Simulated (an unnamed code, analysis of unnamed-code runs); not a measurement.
# monolayer YCl3 with Re_Y, part 3 of 3

We look for the structure, spin, formation energy and gap states of neutral Re_Y in monolayer YCl3. Model: a cell of 32 host atoms with 1 Y taken out and 1 Re put in.

unnamed code; plane-wave PAW DFT, PBE; supercells relaxed in a periodic cell with vacuum, the primitive cell and the final single points with the Coulomb interaction cut along the normal.

So far. Step 4 (Band edges against the vacuum level): The band edges were searched for over the zone, on the density of this mesh. The valence top lies 8.39 eV and the conduction bottom 3.27 eV below the vacuum level: a gap of 5.12 eV. Step 5 (Relaxing the neutral defect): With the common shift of the atoms taken out, the largest displacement is 0.32 Å, and the sheet with its defect is 0.03 Å thicker than the perfect one.

**6. Energies and states on the vacuum scale**

Level of this step: plane-wave PAW DFT, PBE, Coulomb cut-off along the normal; single point of a defect in a monolayer on the structure relaxed with PBE (unnamed code).

Single points with the cut-off give energies without the images along the normal, and levels against the vacuum; the images in the plane remain.

The cell differs from the one that the last finished run ended in (c 17.000 → 33.000 Å).

q0_M2.point.pbe/input.yaml

```yaml
crystal:
  lattice:
    - [13.95851183, -0.01678431, 0.0]
    - [-6.95366942, 12.10317379, 0.0]
    - [0.0, 0.0, 33.0]
  atoms:
    - { symbol: "Y", position: [0.3613104, 0.0335203, 0.49939322] }
    - { symbol: "Y", position: [0.02183507, 0.35544636, 0.49974436] }
    - { symbol: Cl, position: [-0.00271016, -0.00444248, 0.54518777] }
    - { symbol: Cl, position: [0.18884659, 0.37472041, 0.54538571] }
    - { symbol: Cl, position: [0.3801413, 0.20678602, 0.54226104] }
    - { symbol: Cl, position: [0.3798498, 0.35809779, 0.45719818] }
    - { symbol: Cl, position: [-0.00302674, 0.18730016, 0.45414158] }
    - { symbol: Cl, position: [0.18891448, -0.0013597, 0.45408124] }
    - { symbol: "Y", position: [0.36144389, 0.51210574, 0.50008528] }
    - { symbol: "Y", position: [0.0218088, 0.85162573, 0.49986464] }
    - { symbol: Cl, position: [-0.01348638, 0.49215699, 0.54569765] }
    - { symbol: Cl, position: [0.19356109, 0.8858828, 0.5453067] }
    - { symbol: Cl, position: [0.37918063, 0.67964134, 0.54530608] }
    - { symbol: Cl, position: [0.37907972, 0.88401451, 0.45421926] }
    - { symbol: Cl, position: [-0.01391409, 0.6793524, 0.45404945] }
    - { symbol: Cl, position: [0.19346481, 0.49329642, 0.45443584] }
    - { symbol: "Y", position: [0.8531361, 0.01933358, 0.49963814] }
    - { symbol: Re, position: [0.51682372, 0.35133821, 0.49991282] }
    - { symbol: Cl, position: [0.49771745, -0.00117069, 0.54529592] }
    - { symbol: Cl, position: [0.66436147, 0.35758829, 0.54091297] }
    - { symbol: Cl, position: [0.8773501, 0.18728302, 0.54512779] }
    - { symbol: Cl, position: [0.8746946, 0.37635955, 0.4540887] }
    - { symbol: Cl, position: [0.50947092, 0.20580091, 0.45671773] }
    - { symbol: Cl, position: [0.68503976, -0.00533053, 0.45416309] }
    - { symbol: "Y", position: [0.8400003, 0.51267374, 0.49998961] }
    - { symbol: "Y", position: [0.51719899, 0.85069777, 0.49978851] }
    - { symbol: Cl, position: [0.50907224, 0.48856399, 0.54341666] }
    - { symbol: Cl, position: [0.68568456, 0.87548605, 0.54524602] }
    - { symbol: Cl, position: [0.8748965, 0.68409491, 0.54568284] }
    - { symbol: Cl, position: [0.87770278, 0.87554328, 0.45427796] }
    - { symbol: Cl, position: [0.498061, 0.68326937, 0.4542928] }
    - { symbol: Cl, position: [0.6638725, 0.49231679, 0.45893415] }
  periodic: [true, true, false]
basis:
  ecutwfc: 420
  xc_grid: 2
hamiltonian:
  xc: pbe
kpoints:
  mp_grid: { grid: [1, 1, 1] }
magnetization:
  spin_polarized: true
  initial_magnetization: 2
  spin_locking: { lock_magnetization: hard }
scf:
  occupations: { method: fermi_dirac, width: 0.01 }
  max_iter: 60
output:
  forces: true
  eigenvalues: true
  eigenstates: { localisation: true }
  populations: true
  band_densities: [{ bands: [v1, v1] }, { bands: [c1, c1] }]
  write_density: true
  write_potential: true
  volumetric_format: npy
checkpoint:
  write: "../q0_M2.point.pbe.run"
  compress: false
  write_wavefunctions: false
  write_every: 100000
```

The run is started by

```bash
$ dft run input.yaml --threads 4 --pin off --max-ram 9420MiB --backend cpu --events-out ev --progress --plain --runs-dir out
```

Numbers of over 12 decimals in the logs are rounded to 6 here.

Output:

```text
[...]
Crystal: 32 atoms, lattice volume = 5571.244 Å³
Basis set: ecut = 420 eV, 109037 PW (Γ), exchange–correlation on 192×192×450 points (8 copies of the dense FFT grid, shifted against one another)
Bands: 163, of which v1, the nominal top of the filled ones, is band 130 counted from 1 (129 counted from 0)
Symmetry: 1 space group operations
[...]
k-points: 1
[...]
Starting moments: Σ|m| = 2 μB on 32 of 32 sites
[...]
SCF iter   1: F=—  HF=-63766.876215 eV  |F-HF|=—  |Δ(HF+E_count)|=         —  Δρ=7.03e-3 (↑6.84e-3 ↓7.03e-3)  dr2=1.14e1  dr2_m=6.89e-1  M=2.000 μB ∫|m|=2.066 μB  β_m=0.30  ethr=3.10e-3  ⟨swp⟩=9.0  Hψ=1410  notcnv=0  defer=16
[...]
spin=Collinear: Resta preconditioning applied to the charge; magnetization (m = ρ↑ − ρ↓) channel mixes plain (no charge-response kernel on spin).
SCF iter   2: F=—  HF=-63775.340531 eV  |F-HF|=—  |Δ(HF+E_count)|=    8.46e0  Δρ=4.61e-3 (↑4.61e-3 ↓4.59e-3)  dr2=4.04e0  dr2_m=3.78e-1  M=2.000 μB ∫|m|=2.077 μB  β_m=0.52  ethr=3.10e-3  ⟨swp⟩=2.0  Hψ=506  notcnv=0  defer=49
[...]
SCF iter  22: F=-63782.495817 eV  HF=-63782.495817 eV  |F-HF|=1.19e-9  |Δ(HF+E_count)|=   7.73e-9  Δρ=3.55e-7 (↑9.53e-8 ↓3.55e-7)  dr2=5.38e-9  dr2_m=1.97e-9  M=2.000 μB ∫|m|=2.205 μB  ethr=4.24e-12  ⟨swp⟩=9.5  Hψ=1920  notcnv=0
SCF 1 converged in 22 iterations: F = -63782.495817 eV  dr2 = 5.38e-9
[...]
SCF converged after 22 iterations
[...]
Magnetization: 2.0000 μB (131.0000 up, 129.0000 down)
Absolute magnetization: 2.2026 μB (∫|ρ↑−ρ↓|, with the PAW one-centre terms)
[...]
Per-site moments (μB) at R_I (Å): [(0.00211998, 1.097202), (0.000160291, 1.097199), (4.5218407056618874e-5, 1.097362), [... 29 left out ...]
Free energy (F): -63782.495817 eV
[...]
Internal energy: -63782.495817 eV  (E = F + TS)
E sigma→0 (E₀):  -63782.495817 eV
Entropy (-TS):   -0.000000 eV (-0.000 meV/atom)
Fermi energy:    -4.825507 (↑ -4.448826, ↓ -4.825507) eV
[...]
--- Forces (eV/Å), atoms counted from 1 ---
  atom   1  Y      0.00175793    -0.00017281     0.00471483
  atom   2  Y      0.00268119    -0.00206198    -0.00479304
  [... 2 atoms left out ...]
  atom   5  Cl     0.00209599    -0.00443607    -0.00249666
  atom   6  Cl    -0.00826033     0.00357726    -0.00013930
  [... 2 atoms left out ...]
  atom   9  Y      0.00052171    -0.00026117    -0.00326331
  [... 8 atoms left out ...]
  atom  18  Re     0.01572381     0.01161405    -0.00299178
  [... 1 atom left out ...]
  atom  20  Cl    -0.00493405    -0.00506421    -0.00071551
  [... 2 atoms left out ...]
  atom  23  Cl    -0.00596851     0.00994072    -0.00001677
  [... 1 atom left out ...]
  atom  25  Y      0.00133561     0.00030481    -0.00001533
  [... 1 atom left out ...]
  atom  27  Cl     0.00629711    -0.01077220     0.00157758
  [... 4 atoms left out ...]
  atom  32  Cl    -0.00789271    -0.00518744     0.00566461
  max |Σ_I F_I| component: 1.80e-5 eV/Å
--- Band table (eV) ---
[...]
° read free of the cell's end (the report's vacuum.weakly_bound_levels)
--- Löwdin populations: 32 sites ---
  site symbol       q [e]    m [muB]
     0      Y      9.9527     0.0053
     1      Y      9.9563     0.0009
  [... 2 atoms left out ...]
     4     Cl      7.2482     0.0450
     5     Cl      7.2477     0.0423
  [... 2 atoms left out ...]
     8      Y      9.9543     0.0040
  [... 8 atoms left out ...]
    17     Re     14.1829     1.7432
  [... 1 atom left out ...]
    19     Cl      7.2575     0.0359
  [... 2 atoms left out ...]
    22     Cl      7.2590     0.0219
  [... 1 atom left out ...]
    24      Y      9.9546     0.0040
  [... 1 atom left out ...]
    26     Cl      7.2566     0.0237
  [... 4 atoms left out ...]
    31     Cl      7.2564     0.0401
  spilling = 0.003754 (of n_electrons = 260.000000)
--- Band densities, each state counted as filled ---
  window                                       electrons  max residual (eV)  cut levels
  bands: [v1, v1]                    1.000000 + 1.000000             2.2e-4           1
  bands: [c1, c1]                    1.000000 + 1.000000             1.4e-4           0
```

The job ended after 2.5 min (4 threads of Arm Neoverse V1, shared host; peak memory 6.1 GiB; 9.7 min of CPU time).

With the cut-off the largest force on the relaxed structure is 0.020 eV/Å, so the structure stays at rest.

States next to the filling edge at the first k-point, on the run's own zero (eigenstates.tsv). The participation number counts the atoms that a state is spread over, of 32; bands count from 0.

| spin | band | energy (eV) | occupation | participation | largest share on | share |
| --- | --- | --- | --- | --- | --- | --- |
| down | 123 | -8.356 | 1.00 | 16.1 | Cl28 | 0.12 |
| down | 124 | -8.356 | 1.00 | 15.7 | Cl6 | 0.12 |
| down | 125 | -8.355 | 1.00 | 17.9 | Cl22 | 0.10 |
| down | 126 | -8.317 | 1.00 | 5.9 | Cl27 | 0.33 |
| down | 127 | -8.305 | 1.00 | 5.4 | Cl23 | 0.34 |
| down | 128 | -4.965 | 1.00 | 2.1 | Re18 | 0.69 |
| down | 129 | -4.680 | 0.00 | 2.0 | Re18 | 0.70 |
| down | 130 | -4.679 | 0.00 | 2.0 | Re18 | 0.69 |
| down | 131 | -3.218 | 0.00 | 15.1 | Y10 | 0.12 |
| down | 132 | -3.208 | 0.00 | 12.5 | Y25 | 0.20 |
| down | 133 | -3.167 | 0.00 | 13.1 | Y17 | 0.17 |
| up | 125 | -8.360 | 1.00 | 16.9 | Cl22 | 0.11 |
| up | 126 | -8.352 | 1.00 | 12.4 | Cl27 | 0.21 |
| up | 127 | -8.329 | 1.00 | 8.2 | Cl23 | 0.26 |
| up | 128 | -6.120 | 1.00 | 2.2 | Re18 | 0.66 |
| up | 129 | -6.119 | 1.00 | 2.2 | Re18 | 0.66 |
| up | 130 | -5.496 | 1.00 | 2.1 | Re18 | 0.69 |
| up | 131 | -3.399 | 0.00 | 6.2 | Re18 | 0.35 |
| up | 132 | -3.387 | 0.00 | 6.6 | Re18 | 0.32 |
| up | 133 | -3.175 | 0.00 | 13.7 | Y17 | 0.15 |
| up | 134 | -3.157 | 0.00 | 9.4 | Y26 | 0.26 |
| up | 135 | -3.151 | 0.00 | 10.1 | Y2 | 0.19 |

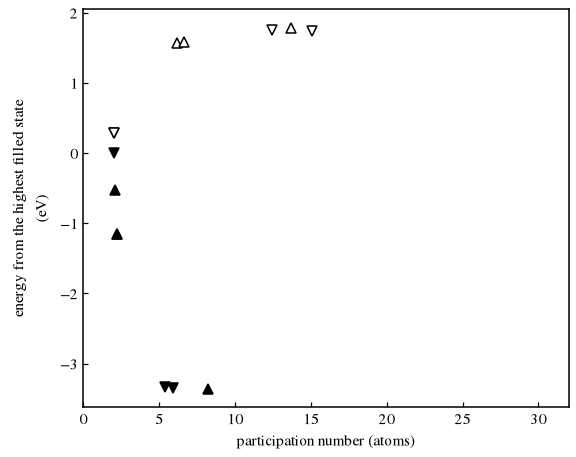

States next to the filling edge at the first k-point: energy against spread. Filled marks are occupied, open marks empty; triangles up and down are the spins.

Under PBE at the zone centre alone, the highest filled state is spin down, spread over 2 of 32 atoms, and the lowest empty one, 0.28 eV above it, is spin down, spread over 2 of 32 atoms.

Löwdin populations of the atoms near the centre, and their excess over far atoms of the same element, which can also hold differences between inequivalent host sites (the log counts sites from 0):

| atom | distance from the centre (Å) | electrons | excess |
| --- | --- | --- | --- |
| Re18 | 0.03 | 14.183 | - |
| Cl20 | 2.41 | 7.258 | -0.054 |
| Cl32 | 2.41 | 7.256 | -0.055 |
| Cl5 | 2.43 | 7.248 | -0.063 |
| Cl6 | 2.44 | 7.248 | -0.064 |
| Cl27 | 2.44 | 7.257 | -0.055 |
| Cl23 | 2.44 | 7.259 | -0.053 |
| Y9 | 3.84 | 9.954 | -0.006 |

The largest moments in the atoms' spheres: Re18 1.24, Cl5 0.03, Cl6 0.03, Cl32 0.03, Cl20 0.03, Cl27 0.02 μB.

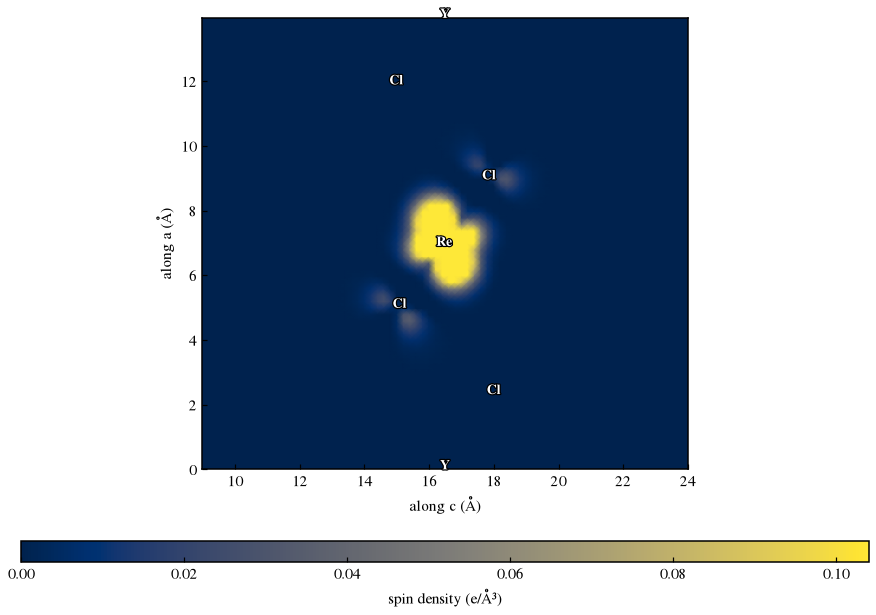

Spin density in the ca plane at fractional y = 0.352, through the centre, with atoms of Y and Cl and Re within 0.45 Å of it. The far vacuum is left out of the map.

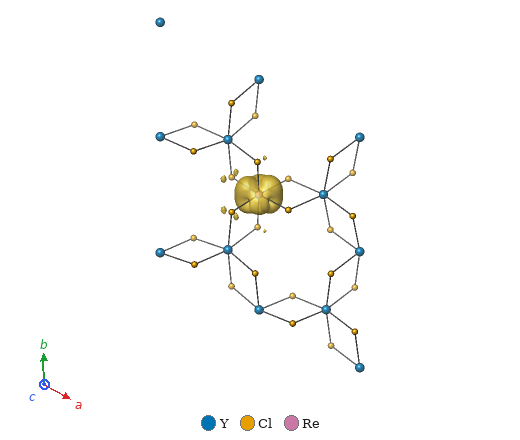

Surface of spin density = 0.04 e/Å³, which holds about 70 % of the integral of its size. Bonds to atoms that aren't drawn are left out.

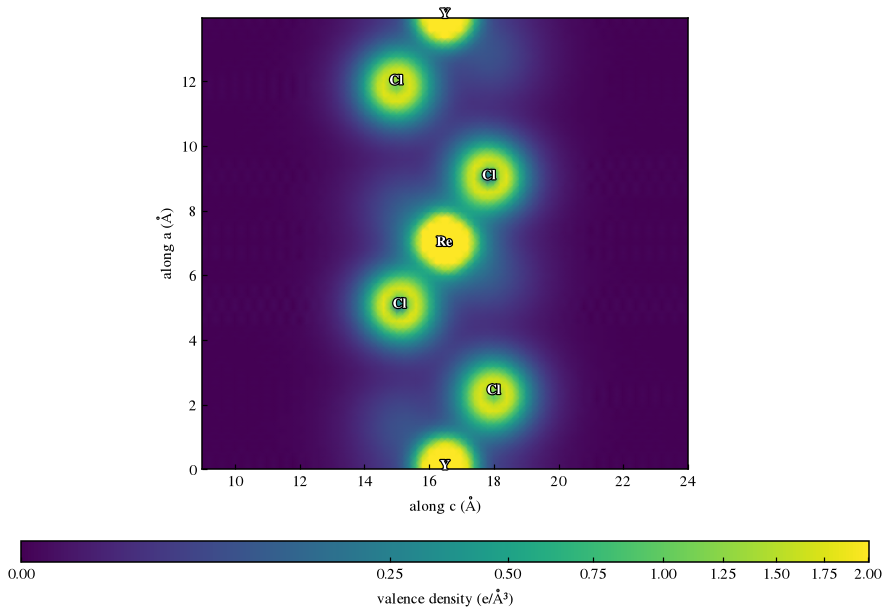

Valence density in the ca plane at fractional y = 0.352, through the centre, with atoms of Y and Cl and Re within 0.45 Å of it. It is the smooth field of the valence electrons, not physical close to the nuclei. The colour scale is stretched toward low values. The far vacuum is left out of the map.

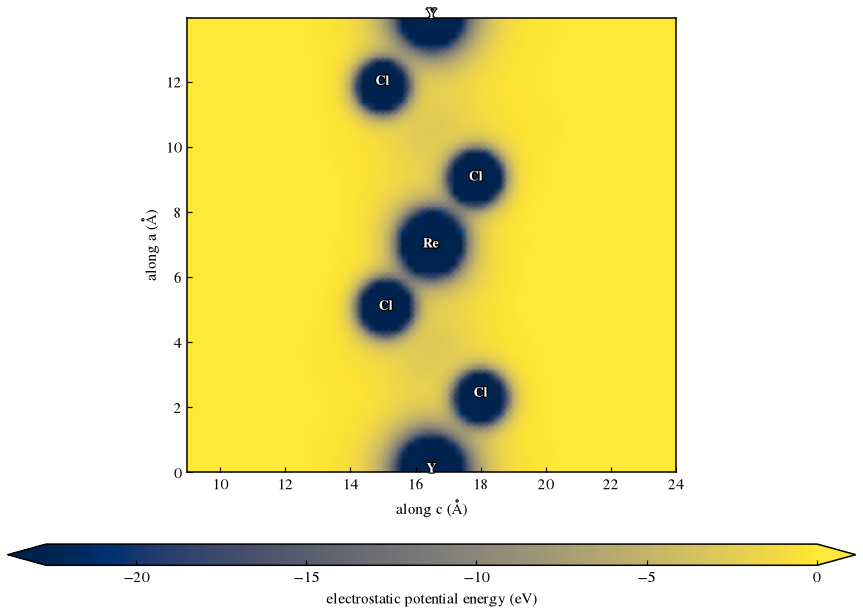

Electrostatic potential energy in the ca plane at fractional y = 0.352, through the centre, with atoms of Y and Cl and Re within 0.45 Å of it. With pseudopotentials it is smooth inside the atoms' cores, unlike the true potential. The far vacuum is left out of the map.

Formation energy from total energies, with Y (hcp) and Re (hcp) as references:

| total moment (μB) | formation energy (eV) |
| --- | --- |
| 2 | 8.25 |

At the limits that the elements set: -1.17 eV (Cl-rich) and 8.25 eV (Y-rich); other compounds of these elements are not counted.

Levels in the gap that spread over about a quarter of the atoms at most (wider ones, and those within about 0.1 eV of an edge, are left out):

| spin | occupation | above the perfect sheet's valence top (eV) | atoms it spreads over |
| --- | --- | --- | --- |
| down | 1.00 | 3.42 | 2.1 |
| down | 0.00 | 3.71 | 2.0 |
| down | 0.00 | 3.71 | 2.0 |
| up | 1.00 | 2.27 | 2.2 |
| up | 1.00 | 2.27 | 2.2 |
| up | 1.00 | 2.89 | 2.1 |
| up | 0.00 | 4.99 | 6.2 |
| up | 0.00 | 5.00 | 6.6 |

**7. Outcome**

| Property | Result |
| --- | --- |
| valence top of the perfect sheet below vacuum | 8.39 eV |
| gap of the perfect sheet (PBE) | 5.12 eV |
| largest displacement, common shift taken out | 0.32 Å |
| atoms nearest to the centre | Re 0.03, Cl 2.41, Cl 2.41, Cl 2.43, Cl 2.44, Cl 2.44, Cl 2.44 Å |
| formation energy, elements as references (PBE) | 8.25 eV |
| moment of the lowest state among those obtained | 2 μB |
| levels over 0.1 eV inside the gap, on about a quarter of the atoms or fewer | 8 |

What this shows: Under PBE the neutral defect costs 8.25 eV against the perfect sheet and the elements' reference phases, with the moment held at 2 μB, the only one obtained. No energy on this scale was obtained at 0 μB, so a lower state may exist and the spin state is open. 8 localised Kohn–Sham levels lie inside the gap, counting those on about a quarter of the atoms or fewer and clear of the band edges; the highest filled one is 3.42 eV above the valence top; the lowest empty one is 1.41 eV below the conduction bottom. Not obtained: single point, charge 0, PBE at 0 μB (not converged), single point, charge 0, PBE0 at 0 μB (time limit) and single point, charge 0, PBE0 at 2 μB (time limit). What this leaves open: the images lie 14.0 Å apart in the plane; semilocal functionals make the gap too small and spread bound carriers; Kohn–Sham levels are not transition levels, and excitons, strong in sheets, are left out; spin–orbit coupling, which matters for the heavy atoms here, is left out; a free-standing sheet, no substrate.

[Logs are printed without paths, hosts, clocks, repeated set-up lines and the standing remarks that a program may print on its own settings, such as how far it seeks lower states.]

[Hosts, paths, dates, database ids (printed as entryN), source tags and the programs' standing remarks are cut or masked in the printed files.]

[Maps of the electrostatic potential energy from the unnamed code leave out the sawtooth potential of an applied field or a dipole correction, so their vacuum need not be flat.]
